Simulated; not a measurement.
**Predicting a coupling of NiPbO3 from a short series in isotropic strain**

One exchange coupling of NiPbO3 was computed for several values of isotropic strain. Fit a simple law to all rows but one, and predict the row left out.

Calculated with an electronic-structure code; PBEsol with U = 6 eV on Ni d; plane-wave spin-polarised DFT, collinear, default PAW files, exchange couplings from one run's states.

In doubt: warnings of the run leave room for a lower electronic state (in some of the runs), so energies may not be the lowest and differences between runs may mislead.

## 1. Starting point

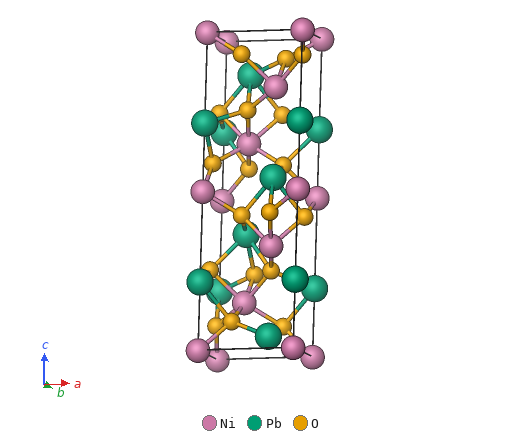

Start, viewed slightly off an axis; nickel pink, lead teal, oxygen orange. This picture shows the conventional cell, with its axes. Bonds to atoms that aren't drawn are left out. Some periodic images of atoms are drawn too.

As a file:

```cif
data_structure
_symmetry_space_group_name_H-M 'R3c:H'
_symmetry_Int_Tables_number 161
_cell_length_a 5.3920
_cell_length_b 5.3920
_cell_length_c 14.0171
_cell_angle_alpha 90.000
_cell_angle_beta 90.000
_cell_angle_gamma 120.000
_cell_volume 352.93
loop_
_atom_site_label
_atom_site_type_symbol
_atom_site_symmetry_multiplicity
_atom_site_Wyckoff_symbol
_atom_site_fract_x
_atom_site_fract_y
_atom_site_fract_z
_atom_site_occupancy
Ni1 Ni 6 a 0.66667 0.33333 0.33157 1
Pb1 Pb 6 a 0.00000 0.00000 0.21389 1
O1 O 18 b 0.68799 0.96679 0.09628 1
```

## 2. The reference run

input.yaml reads:

```yaml
crystal:
  lattice:
    - [2.6960094919, 1.5565418059, 4.6723632605]
    - [-2.6960094919, 1.5565418059, 4.6723632605]
    - [0.0, -3.1130836118, 4.6723632605]
  atoms:
    - { symbol: Ni, position: [0.00176521, 0.00176521, 0.00176521], spin: 1.6 }
    - { symbol: Ni, position: [0.50176521, 0.50176521, 0.50176521], spin: -1.6 }
    - { symbol: Pb, position: [0.78610771, 0.78610771, 0.78610771] }
    - { symbol: Pb, position: [0.28610771, 0.28610771, 0.28610771] }
    - { symbol: O, position: [0.8705098, 0.62492632, 0.21572921] }
    - { symbol: O, position: [0.62492632, 0.21572921, 0.8705098] }
    - { symbol: O, position: [0.21572921, 0.8705098, 0.62492632] }
    - { symbol: O, position: [0.3705098, 0.71572921, 0.12492632] }
    - { symbol: O, position: [0.71572921, 0.12492632, 0.3705098] }
    - { symbol: O, position: [0.12492632, 0.3705098, 0.71572921] }
magnetization:
  spin_polarized: true
kpoints:
  mp_grid: { grid: [6, 6, 6] }
  band_path:
    path:
      - [0.0, 0.0, 0.0]
      - [-0.5, -0.5, -0.5]
      - [-0.5, -0.2406539565, -0.7593460435]
      - [-0.2406539565, 0.2406539565, -0.5]
      - [0.0, 0.0, -0.5]
      - [0.0, 0.0, 0.0]
      - [0.0, 0.3703269782, -0.3703269783]
    npoints: 11
hamiltonian:
  xc: pbesol
  hubbard:
    sites: [{ species: Ni, l: d, u_eff: 6.0, starting_ns: occupation_matrices }]
    projectors: ortho-atomic
scf:
  occupations: { method: fermi_dirac, width: 0.05 }
  lower_state_search: "off"
output:
  write_bands: true
  eigenstates:
    nscf_kmesh: { grid: [6, 6, 6] }
    top_band: c100
    exchange_couplings: { magnetic: [{ species: Ni }] }
checkpoint:
  read: ground.run
```

Launch:

```console
$ dft run input.yaml --threads 4 --pin off --max-ram 15360MiB --backend cpu --events-out ev --progress --plain --runs-dir out
```

Numbers of over 12 decimals in the logs are rounded to 6 here.

The program printed:

```text
[...]
k-point 1 ↑: bands = [... 46 lower, 9.1789, 9.2862, 9.8423, 9.9953, 10.9327, 12.6751, 14.2675, 14.3006, ... 8 higher]
  k-point 2 ↑: bands = [... 46 lower, 9.0293, 9.1322, 9.7558, 10.1014, 11.7241, 12.6561, 14.1980, 14.2479, ... 8 higher]
  k-point 39 ↓: bands = [... 46 lower, 9.1770, 9.1770, 10.0073, 10.0073, 12.4137, 12.4295, 14.1533, 14.1533, ... 8 higher]
Occupation matrices written to <dir>
[key lines of the parts left out:]
SCF converged after 15 iterations
Magnetization: -0.0000 μB (50.0000 up, 50.0000 down)
Free energy (F): -38475.048755 eV
Fermi energy:    10.334863 eV
```

Elapsed: 9.3 min, on 4 threads of Arm Neoverse V2, shared host; peak memory 2.5 GiB.

The state is antiferromagnetic, the couplings are taken by the formula for constrained moments, and E = −Σ J_ij e_i·e_j over ordered pairs of unit vectors. The series follows the Ni–Ni pairs at 3.89 Å that are the strongest in this run. The other runs scale the cell and the atoms with it by 1 + ε, without relaxing, and converge the same order anew.

## 3. The series

| strain ε (%) | J (meV) | mean-field temperature (K) | largest moment (μB) | cheapest rotation on the mesh | gap |
| --- | --- | --- | --- | --- | --- |
| -4 | -5.933 | 268 | 1.60 | not negative | open |
| -2 | -5.12 | 229 | 1.62 | not negative | open |
| 0 | -4.424 | 196 | 1.64 | not negative | open |
| +2 | ? | ? | ? | ? | ? |
| +4 | -3.325 | 145 | 1.68 | not negative | open |

The cheapest rotation is the lowest energy of a small turn of the moments; a negative one marks a state that is not the lowest by its couplings. Wanted: J at strain ε = +2 %.

## 4. The fit

J is a net of several terms, and no law is assured; as a first guess try a power of the distance, |J| ∝ d^(−n), a straight line of ln|J| against ln(1 + ε): ln|J| = a + b ln(1 + ε), with n = −b.

| x = ln(1 + ε) | y = ln\|J\| | x − x̄ | y − ȳ | fit |
| --- | --- | --- | --- | --- |
| -0.04082 | 1.781 | -0.0354 | 0.255 | 1.782 |
| -0.02020 | 1.633 | -0.0148 | 0.108 | 1.632 |
| 0 | 1.487 | 0.00545 | -0.0385 | 1.486 |
| 0.03922 | 1.201 | 0.0447 | -0.324 | 1.202 |

With x̄ = -0.005451 and ȳ = 1.526, least squares gives b = Σ(x − x̄)(y − ȳ)/Σ(x − x̄)² = -7.239 and a = ȳ − b x̄ = 1.486. At x = 0.01980 the line gives y = 1.343, so J = -3.83 meV.

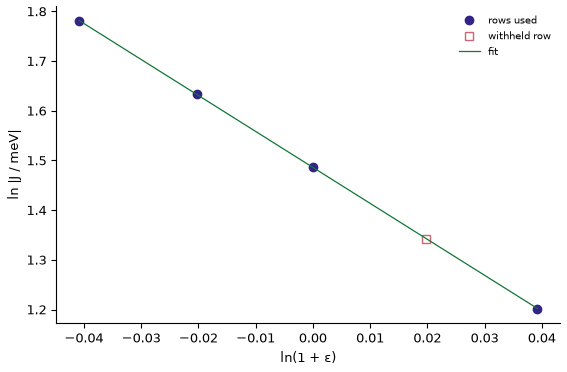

The straight-line fit, with the withheld run beside it.

## 5. What came out

- J predicted by the fit: -3.83 meV
- J of the withheld run: -3.83 meV
- mean-field temperature of the withheld run: 168 K
- largest moment of the withheld run: 1.66 μB
- its cheapest rotation and gap: not negative, open

In words: The fit predicts -3.83 meV, and the withheld run gave -3.83 meV: a miss of under 1 %. The line holds the rows used within 1 % of J. The mean exponent is n = 7.2; between neighbouring rows it runs from 7.1 to 7.3.

**Limits.** Computed site moments are counted inside spheres whose size follows the cell. Atoms were strained with the cell and not relaxed. Temperatures are mean-field values for classical spins, which lie above the model's own transition. Against total energies, these couplings put the other orders at 53 meV («ferro ++», self-consistent 53) a magnetic atom above «antiferro +−» (free energies at a smearing of 0.05 eV; pairs out to 11.5 Å, the last 1 Å of which moves the sums by up to 0.013 meV; q in fractions of the reciprocal vectors of the smallest cell). The cell is a computed entry of a database, at its computed volume; whether it is the phase that this substance takes at low temperature was not checked, so the results belong to this structure alone. The program's own search for lower states was off in the run that this rests on.

[Logs and program files are shortened in this print: banners, set-up blocks, solver, clock and traceback lines can be left out without a mark of their own.]

[Logs are printed without paths, hosts, clocks, repeated set-up lines and the standing remarks that a program may print on its own settings, such as how far it seeks lower states.]

[Hosts, paths, dates, database ids (printed as entryN), source tags and the programs' standing remarks are cut or masked in the printed files.]

[Where a cell is said to come from a database of computed structures, the database is the Materials Project.]
